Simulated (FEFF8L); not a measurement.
# EXAFS of DyBi at the Dy L₃ edge

DyBi, cubic, space group Fm3̄m (No. 225), with a = 6.309 Å. The EXAFS of the Dy atoms was computed with FEFF from the structure: scattering paths within 6.5 Å, amplitude factor 1. Left: the oscillations, weighted by k². Right: the size of their Fourier transform over k from 3 to 12.5 1/Å. Ticks at the foot mark the neighbours' distances.

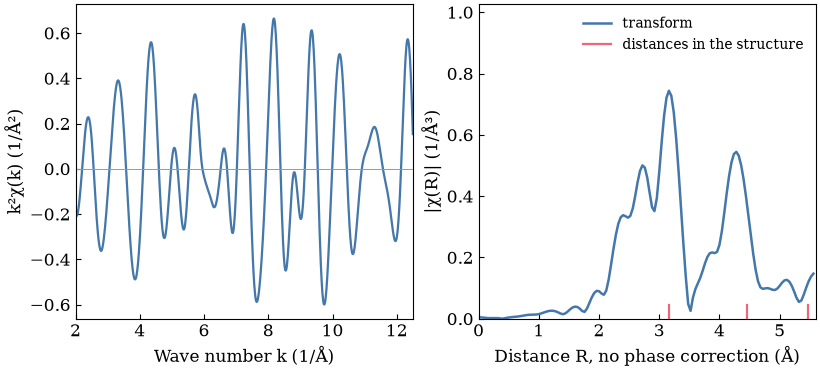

The nearest neighbours are six Bi at 3.15 Å, 12 Dy at 4.46 Å and eight Bi at 5.46 Å. The transform's peaks needn't stand at these distances: no phase correction is made, shells interfere, scattering over several neighbours adds peaks of its own, and a heavy neighbour alone can give two peaks. The highest peak lies at 3.16 Å. The damping is that of 77 K in a Debye model with an assumed Debye temperature of 110 K. One Debye temperature serves for all pairs, so stiff bonds are damped too much and soft ones too little. The cell comes from a calculation, not from diffraction.

Wall times in the study that this comes from, which may hold more runs than are used here (FEFF8L, DyBi, core hole full), all on 1 thread of Arm Neoverse V1, shared host:

| run | wall time |
| --- | --- |
| EXAFS paths | 9.5 s |
| EXAFS from stored paths | 0.05 s |

Each time is that of one step. Some steps read the files of earlier runs, which need not all be listed here.
